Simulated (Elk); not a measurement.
# CsBr: ε₂ on two meshes of k-points

CsBr in the cubic space group Pm3̄m, with a = 4.286 Å. Two runs with PBE in Elk differ in the mesh of k-points alone. The plot shows ε₂, with Lorentzian lines of 0.30 eV full width.

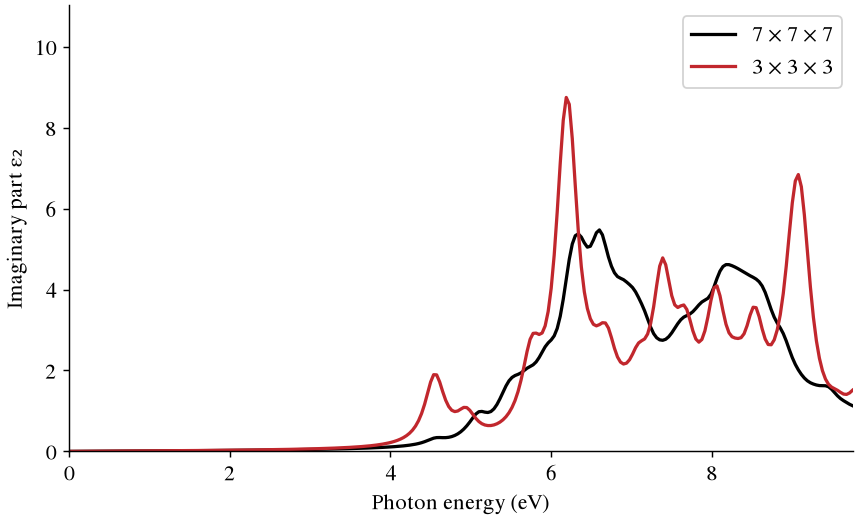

The two curves differ by up to 55 % of the tallest peak. The coarse mesh has peaks at 4.6, 6.2, 7.4 and 9.1 eV where the fine one gives less than two thirds of the height. With few points each transition shows as a line of its own, so such peaks belong largely to the sampling, not to the crystal. The dielectric constant ε∞ is less sensitive: 3.44 on the coarse mesh and 3.34 on the fine one.

Unless a measurement is named, the values are calculated.

Measured cost of this study's runs, whether or not they are used above (Elk, PBE, LAPW, CsBr, 2 atoms), all on 4 threads of Arm Neoverse V2, shared host:

| run | k-mesh | wall time |
| --- | --- | --- |
| SCF | 7×7×7 | 8.2 s |
| independent-particle spectrum | 7×7×7 | 0.8 s |
| SCF | 3×3×3 | 4.8 s |
| independent-particle spectrum | 3×3×3 | 0.4 s |

Each time is that of one step. Some steps read the files of earlier runs, which need not all be listed here.
